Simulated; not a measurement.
# Si3N4 (P6_3/m): Hf_Si, q = +1, part 2 of 2

How does the lattice of Si3N4 (P6_3/m) respond to Hf_Si at charge +1, and which states lie at the filling edge? The model is a cell of 126 host atoms with 1 Si taken out and 1 Hf put in.

Plane-wave PAW DFT, PBEsol; relaxation and single points of a defect supercell at fixed charge in a uniform background.

So far: Set-up; Relaxation, PBEsol.

### 2. Relaxation, PBEsol (continued)

Level of this step: plane-wave PAW DFT, PBEsol; relaxation of all atoms of a defect supercell at fixed charge in a uniform background; PAW set soft_1.

The steps of the relaxation:

```tsv
step	energy less that of the first step (eV)	largest force component (eV/Å)
1	0.0000	11.1750
2	-7.7193	3.0190
3	-9.8983	0.4384
4	-9.9610	0.1135
5	-9.9621	0.1042
6	-9.9645	0.0714
7	-9.9655	0.0105
8	-9.9655	0.0105
```

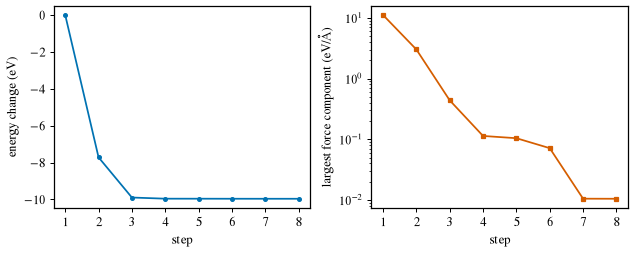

Energy and largest force along the relaxation.

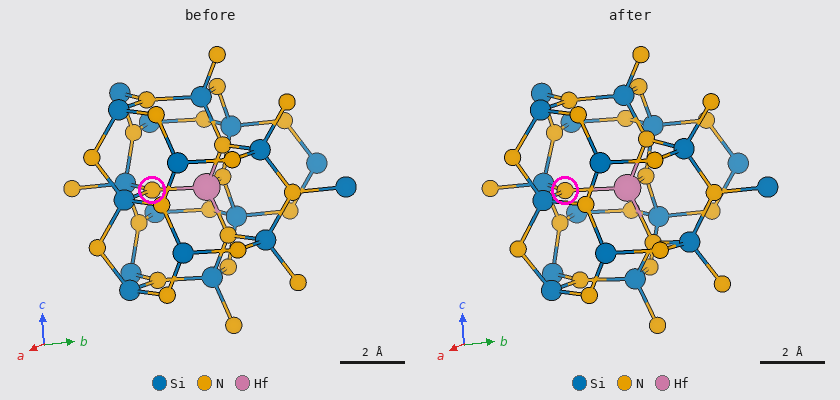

Before and after: the atoms that start within 5 Å of the centre. N62, which moves most, is ringed if it is among them.

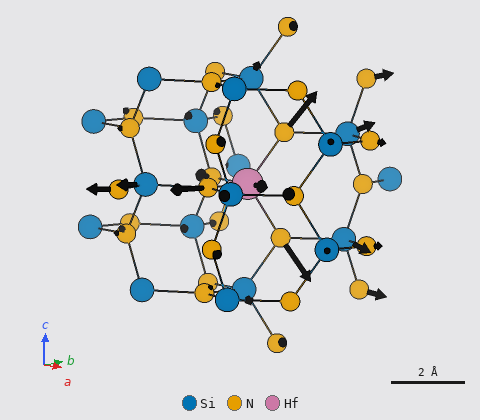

Displacements in the relaxation from the typed sites near the centre, exaggerated, the mean shift taken out; the longest in the cell stands for 0.28 Å.

The atoms that moved most (Å, from the sites as typed, ahead of the random displacement, the mean shift of all atoms taken out):

```tsv
atom	dx	dy	dz	length
N62	0.208	-0.185	0.001	0.278
N71	0.010	0.159	-0.217	0.269
N113	0.017	0.158	0.215	0.267
N76	0.028	-0.146	0.000	0.149
Si52	0.059	-0.119	-0.001	0.133
N67	-0.108	-0.073	0.001	0.131
N83	-0.121	-0.039	-0.001	0.127
Hf44	0.099	0.076	-0.001	0.125
```

The largest force component ends at 0.0105 eV/Å, within the tolerance of 0.02 eV/Å. The energy fell by 9.97 eV, counted from the randomly displaced start.

Neighbours of Hf44 at the end:

```tsv
atom	distance (Å)
N113	1.969
N71	1.970
N62	1.983
N67	1.996
N83	2.845
Si2	2.962
Si86	2.963
Si56	3.010
```

### 3. Single point on the relaxed structure

Defect states can disperse in a cell of this size, so the energy is taken again at a 2×2×2 shifted mesh, on the relaxed structure. This run also reports how far each state near the gap is spread, and the spin density at the nuclei.

The sampling is now a 2×2×2 shifted mesh.

File qp1_M1.point/input.yaml:

```yaml
crystal:
  checkpoint: "../qp1_M1.relax.run"
  host: checkpoint
total_charge: 1
basis:
  ecutwfc: 420
  xc_grid: 2
hamiltonian:
  xc: pbesol
  pseudopotentials: { kind: paw, paw: { folder: soft_1 }, xc_functional: pbe }
kpoints:
  mp_grid: { grid: [2, 2, 2], shift: [0.5, 0.5, 0.5] }
magnetization:
  spin_polarized: true
  initial_magnetization: 1
  spin_locking: { lock_magnetization: hard }
scf:
  occupations: { method: fermi_dirac, width: 0.01 }
  max_iter: 60
output:
  forces: true
  eigenvalues: true
  charged_corrections:
    epsilon: [4.29, 4.29, 4.37]
    static_epsilon: [8.29, 8.29, 8.25]
    defect_position: [0.352834, 0.473222, 0.583333]
  eigenstates: { localisation: true }
  populations: true
  efg: {}
  band_densities: [{ bands: [v1, v1] }, { bands: [c1, c1] }]
  write_density: true
  write_potential: true
  volumetric_format: npy
checkpoint:
  read: "../qp1_M1.relax.run"
  write: "../qp1_M1.point.run"
  compress: false
  write_wavefunctions: false
  write_every: 100000
```

The run is started by

```console
dft run input.yaml --threads 4 --pin off --max-ram 15073MiB --backend cpu --events-out ev --progress --plain --runs-dir out
```

Numbers of over 12 decimals in the logs are rounded to 6 here.

Log:

```text
[...]
crystal.checkpoint: the structure is that of <dir>, a `relax` run, at its step 8: its result, under pbesol at a charge of 1 e; 126 atoms read, 0 with a starting moment; crystal.structure_sha256 for this input is
Hf: output.efg is read without spin–orbit coupling, which moves field gradients at and beside such atoms by some per cent and up to a factor of two; PAW files take it under magnetization.noncollinear and magnetization.spin_orbit
[...]
Crystal: 126 atoms, lattice volume = 1318.628 Å³
Basis set: ecut = 420 eV, 25805 PW (Γ), exchange–correlation on 180×180×120 points (8 copies of the dense FFT grid, shifted against one another)
Bands: 425, of which v1, the nominal top of the filled ones, is band 299 counted from 1 (298 counted from 0)
Symmetry: 1 space group operations
[...]
k-points: 4 of 8 (time reversal used)
[...]
Starting moments: Σ|m| = 1 μB on 126 of 126 sites; this step starts from the density that it was given
[...]
SCF iter   9: F=-75949.101463 eV  HF=-75949.101463 eV  |F-HF|=3.64e-10  |Δ(HF+E_count)|=   3.02e-8  Δρ=4.07e-7 (↑3.54e-7 ↓4.07e-7)  dr2=1.08e-8  dr2_m=9.94e-11  M=1.000 μB ∫|m|=1.093 μB  ethr=4.67e-12  ⟨swp⟩=7.4  Hψ=17198  notcnv=0
SCF 1 converged in 9 iterations: F = -75949.101463 eV  dr2 = 1.08e-8
[...]
SCF converged after 9 iterations
Stability checked in part: among states of this total moment the steps that led to this state did not find it unstable. No probe was made; neither looks for a lower state of another moment (fixed_total_moment; see scf.lower_state_search)
Magnetization: 1.0000 μB (299.0000 up, 298.0000 down)
Absolute magnetization: 1.0938 μB (∫|ρ↑−ρ↓|, with the PAW one-centre terms)
[...]
Per-site moments (μB) at R_I (Å): [(-0.000187488, 0.712705), (-0.000149337, 0.696205), (-0.000198229, 0.711514), [... 123 left out ...]
Free energy (F): -75949.101463 eV
[...]
Internal energy: -75949.099434 eV  (E = F + TS)
E sigma→0 (E₀):  -75949.100449 eV
Entropy (-TS):   -0.002029 eV (-0.016 meV/atom)
Fermi energy:    8.142549 (↑ 10.161406, ↓ 8.130635) eV
[...]
--- Forces (eV/Å), atoms counted from 1 ---
  atom   1  Si     0.06828715    -0.08615721     0.01869050
  atom   2  Si     0.07221943    -0.06661693     0.01536026
  [... 41 atoms left out ...]
  atom  44  Hf     0.04003794    -0.05335724    -0.01234722
  [... 4 atoms left out ...]
  atom  49  Si    -0.00681172    -0.05979033     0.00978569
  [... 6 atoms left out ...]
  atom  56  Si    -0.07866163    -0.02705872     0.02728505
  [... 5 atoms left out ...]
  atom  62  N     -0.00667801     0.01102340    -0.00160579
  [... 4 atoms left out ...]
  atom  67  N     -0.00207759     0.01028704    -0.00663599
  [... 3 atoms left out ...]
  atom  71  N      0.00255794     0.00677153    -0.00569888
  [... 11 atoms left out ...]
  atom  83  N      0.00999368    -0.00705882    -0.00480676
  [... 2 atoms left out ...]
  atom  86  Si     0.03472886    -0.04182236    -0.02430747
  [... 26 atoms left out ...]
  atom 113  N     -0.02164349     0.00732133     0.03620489
  [... 13 atoms left out ...]
  max |Σ_I F_I| component: 4.47e-5 eV/Å
--- PAW observables at the nuclei: V_zz in 10²¹ V/m², potentials from the cell's mean, atoms counted from 1 ---
  [... 2 lines on atoms farther from the defect left out ...]
  atom   2  Si V_zz =    +1.374819   η = 0.7227   by run symmetry: allowed
            electrostatic potential = -1360.230728 V   contact ρ = 12820.422887 e/Å³   contact ρ_s (e/Å³): all electrons -0.015483, valence -0.015488
  [... 82 lines on atoms farther from the defect left out ...]
  atom  44  Hf V_zz =   +13.399428   η = 0.3104   by run symmetry: allowed
[...]
atom  49  Si V_zz =    +1.307284   η = 0.2946   by run symmetry: allowed
[...]
atom  56  Si V_zz =    +2.124719   η = 0.0156   by run symmetry: allowed
[...]
atom  62  N  V_zz =    +3.237850   η = 0.0076   by run symmetry: allowed
[...]
atom  67  N  V_zz =    +3.079980   η = 0.2796   by run symmetry: allowed
[...]
atom  71  N  V_zz =    +3.274331   η = 0.2683   by run symmetry: allowed
[...]
atom  83  N  V_zz =    -3.763977   η = 0.0020   by run symmetry: allowed
[...]
atom  86  Si V_zz =    +1.368734   η = 0.7604   by run symmetry: allowed
[...]
atom 113  N  V_zz =    +3.291117   η = 0.2716   by run symmetry: allowed
[...]
F Makov-Payne    = n/a  (the rows are of the electrons' constant alone; dft place-levels tells what screens the charge)
[...]
--- Band table (eV; the first three rows and the last of 8) ---
[...]
[... further k-points left out ...]
--- Löwdin populations: 126 sites ---
  site symbol       q [e]    m [muB]
     0     Si      2.6372    -0.0016
     1     Si      2.6537    -0.0015
  [... 41 atoms left out ...]
    43     Hf     24.8528    -0.0030
  [... 4 atoms left out ...]
    48     Si      2.6434    -0.0015
  [... 6 atoms left out ...]
    55     Si      2.6493    -0.0016
  [... 5 atoms left out ...]
    61      N      5.8515     0.0265
  [... 4 atoms left out ...]
    66      N      5.8345     0.0126
  [... 3 atoms left out ...]
    70      N      5.8367     0.0168
  [... 11 atoms left out ...]
    82      N      5.8795     0.0092
  [... 2 atoms left out ...]
    85     Si      2.6537    -0.0015
  [... 26 atoms left out ...]
   112      N      5.8358     0.0170
  [... 13 atoms left out ...]
  spilling = 0.013430 (of n_electrons = 597.000000)
--- Band densities, each state counted as filled ---
  window                                       electrons  max residual (eV)  cut levels
  bands: [v1, v1]                    1.000000 + 1.000000             1.2e-6           0
  bands: [c1, c1]                    1.000000 + 1.000000             1.4e-4           0
```

The job ended after 9.9 min (4 threads of Arm Neoverse V1, shared host; peak memory 10 GiB; 37 min of CPU time).

In the SCF lines HF is the Harris–Foulkes energy and dr2 the Hartree energy of the density residual, in eV; the loop may stop once dr2 is under the threshold and the program's other checks hold. Hψ counts applications of the Hamiltonian.

Under PBEsol at a 2×2×2 shifted mesh the largest force component on this structure is 0.10 eV/Å, so it isn't at rest in these settings.

States next to the filling edge at the first k-point, on the run's own zero (eigenstates.tsv). The participation number counts the atoms that a state is spread over, of 126; bands count from 0.

```tsv
spin	band	energy (eV)	occupation	participation	largest share on	share
down	293	7.817	1.00	69.3	N64	0.02
down	294	7.846	1.00	45.3	N62	0.08
down	295	7.968	1.00	31.1	N20	0.09
down	296	7.980	1.00	30.9	N64	0.06
down	297	8.045	1.00	68.7	N62	0.05
down	298	8.102	0.95	56.7	N19	0.04
down	299	12.175	0.00	6.7	Hf44	0.36
down	300	12.433	0.00	10.9	Hf44	0.27
down	301	12.712	0.00	21.1	Hf44	0.18
down	302	12.918	0.00	95.8	Hf44	0.03
down	303	13.014	0.00	78.3	Hf44	0.07
up	293	7.782	1.00	70.4	N62	0.02
up	294	7.810	1.00	48.9	N62	0.08
up	295	7.928	1.00	31.8	N20	0.08
up	296	7.937	1.00	32.1	N103	0.06
up	297	8.009	1.00	70.7	N62	0.04
up	298	8.062	1.00	58.4	N19	0.04
up	299	12.174	0.00	6.7	Hf44	0.36
up	300	12.430	0.00	10.9	Hf44	0.27
up	301	12.707	0.00	21.0	Hf44	0.18
up	302	12.915	0.00	95.8	Hf44	0.03
up	303	13.011	0.00	78.1	Hf44	0.07
```

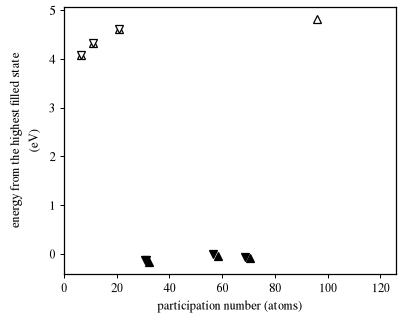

States next to the filling edge at the first k-point: energy against spread. Filled marks are occupied, open marks empty; triangles up and down are the spins.

Valence electrons by atom (Löwdin), nearest atoms first, with the excess over far atoms of the same element, which can also hold differences between inequivalent host sites (the log counts sites from 0):

```tsv
atom	distance from the centre (Å)	electrons	excess
Hf44	0.12	24.853	-
N67	1.88	5.834	-0.062
N71	2.00	5.837	-0.060
N113	2.01	5.836	-0.061
N62	2.01	5.852	-0.045
Si2	2.96	2.654	0.017
Si86	2.96	2.654	0.016
N83	2.96	5.879	-0.017
```

The atoms' spheres hold 0.72 of the 1 μB, none over 0.02 μB.

Contact couplings A = (2/3) μ0 ge μB gN μN ρs / (2S h), for each element's most abundant magnetic isotope:

```tsv
atom	isotope	distance from the centre (Å)	contact spin density (e/Å³)	A (MHz)
Si18	29Si	6.22	-0.0192	2.5
Si7	29Si	5.13	-0.0182	2.4
Si49	29Si	3.11	-0.0177	2.3
Si91	29Si	3.12	-0.0177	2.3
Si5	29Si	5.14	-0.0176	2.3
Si6	29Si	7.13	-0.0175	2.3
Si17	29Si	5.64	-0.0174	2.3
Si13	29Si	5.51	-0.0173	2.3
Si97	29Si	5.51	-0.0172	2.3
Si87	29Si	8.15	-0.0172	2.3
```

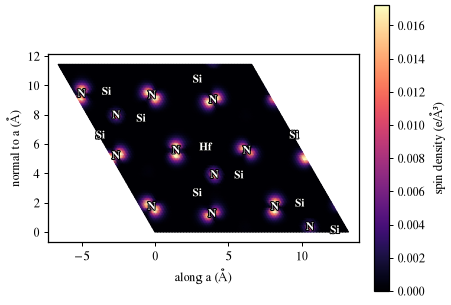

Spin density in the ab plane at fractional z = 0.583, through the centre, with atoms of Si and Hf and N within 0.45 Å of it.

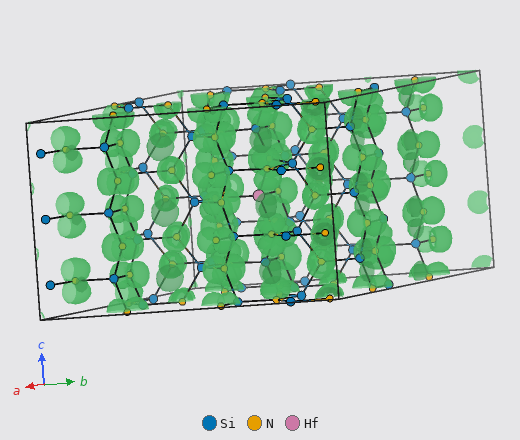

Surface of spin density = 0.0023 e/Å³, which holds about 70 % of the integral of its size.

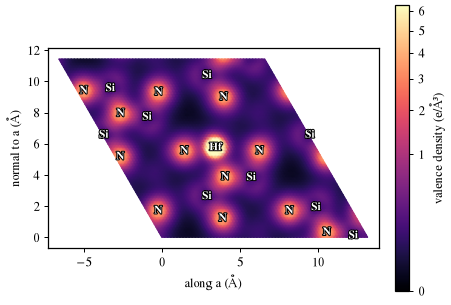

Valence density in the ab plane at fractional z = 0.583, through the centre, with atoms of Si and Hf and N within 0.45 Å of it. It is the smooth field of the valence electrons, not physical close to the nuclei. The colour scale is stretched toward low values.

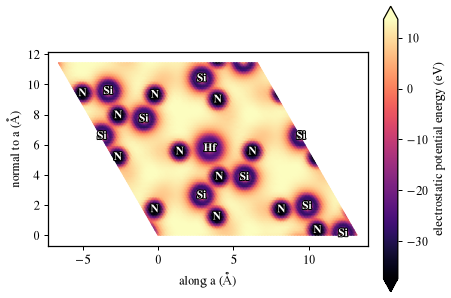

Electrostatic potential energy in the ab plane at fractional z = 0.583, through the centre, with atoms of Si and Hf and N within 0.45 Å of it. With pseudopotentials it is smooth inside the atoms' cores, unlike the true potential.

From the caveats of place-levels on the PBEsol run of this state at a 2×2×2 shifted mesh, each cut to its opening words:

- charge +1 (1 μB): it parts from the run at its places by a charge that spreads by about 5.4 Å along one vector (2 Å or more is wide), by its potential at epsilon [4.29, 4.29, [...]
- charge +1 (1 μB): a band-filling correction moves a carrier to the host's band edge, which changes its energy by -0.296 eV
- charge +1 (1 μB): its moments are held at its close (magnetization.spin_locking), by a field of 0.012 eV a Bohr magneton, and its energy and levels are of the state that this [...]

### 4. Summary of results

| Property | Result |
| --- | --- |
| charge | +1 |
| total moment | 1.00 μB, locked in the input |
| energy gained in the first finished relaxation of this state as set up | 9.97 eV, from the randomly displaced start |
| largest displacement from the ideal sites | 0.28 Å |
| neighbours of Hf44 | N 1.97, N 1.97, N 1.98, N 2.00, N 2.85, Si 2.96, Si 2.96, Si 3.01 Å |
| move of Hf44 off its site | 0.12 Å |
| states at the filling edge | highest filled above lowest empty |

At charge +1 the cell relaxes by 9.97 eV from its start (a figure that depends in part on that start) in its first finished relaxation; after the last one (PBEsol) atoms stand up to 0.28 Å from the ideal sites. place-levels (PBEsol) holds charge +1 at 1 μB, and puts (+1/0) at 0.00 eV (with band filling) above the valence top, with a gap of 4.19 eV. The energy fell by 9.966 eV from the randomly displaced start; against the sites as typed, N62 ends farthest off, by 0.28 Å, once the mean shift is taken out. Against a neutral run at the same places, place-levels reads the difference in charge as wide (5.43 Å where it is widest against the cell, wide from 1.98 Å); the carrier so read can be that of either run. Under PBEsol at a 2×2×2 shifted mesh, the highest filled level lies above the lowest empty one, over k-points or spin channels, under a smearing of 0.01 eV. Under PBEsol at a 2×2×2 shifted mesh, the place-levels run that reads this state adds a band-filling term of -0.30 eV, which it does where it finds carriers beyond a band edge of the host. Under PBEsol the spin or a carrier reads as spread out; as far as it is, those hyperfine couplings shrink as the cell grows and aren't those of a centre alone. What this leaves open: the images are only 8.7 Å apart; PBEsol makes the gap too small and tends to spread out bound carriers; spin–orbit coupling, which can matter with heavy atoms, is left out; force components of up to 0.10 eV/Å remain in a run at the final settings.

[Logs are printed without paths, hosts, clocks, repeated set-up lines and the standing remarks that a program may print on its own settings, such as how far it seeks lower states.]

[Hosts, paths, dates, database ids (printed as entryN), source tags and the programs' standing remarks are cut or masked in the printed files.]

[A defect's name tells the site on which it was built; relaxed atoms can leave that site.]

[For some hosts the program warned that the k-mesh of the response run may be too coarse for force constants and the static dielectric constant; such warnings are not shown here.]
